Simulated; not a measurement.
# EuNi₂Ge₂: which moments are parallel?

EuNi₂Ge₂, tetragonal, space group I4/mmm (No. 139). Collinear spins, PBE+U. Arrows show the moments; their direction in space is only a way to draw them. Other atoms are drawn small. Thin lines mark a cell that repeats in the calculation.

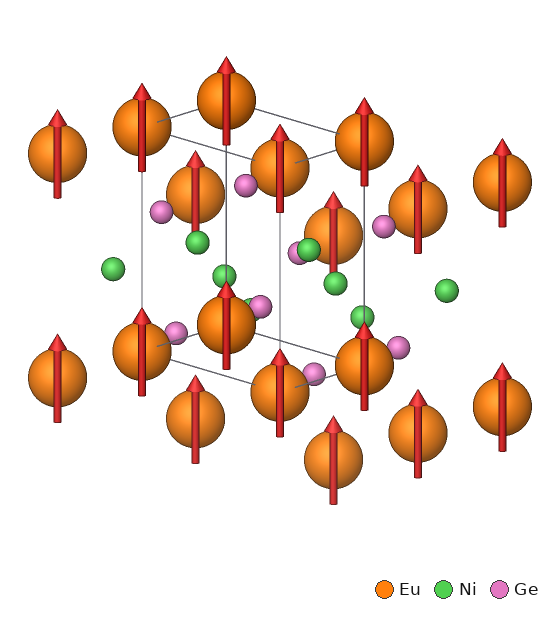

The Eu atoms carry 6.89 μB each, as the program attributes them to the atoms. The cell that ran holds one such atom, so the moments of all Eu atoms are parallel by construction. Whether this order is the lowest in energy takes runs of other orders to tell.

Measured cost: 45 s on 4 threads of Intel Xeon 6975P-C (Granite Rapids), shared host (SCF, PBE+U, spin-polarised, EuNi2Ge2, 5 atoms, k-mesh 14×14×14, cutoff 420 eV).
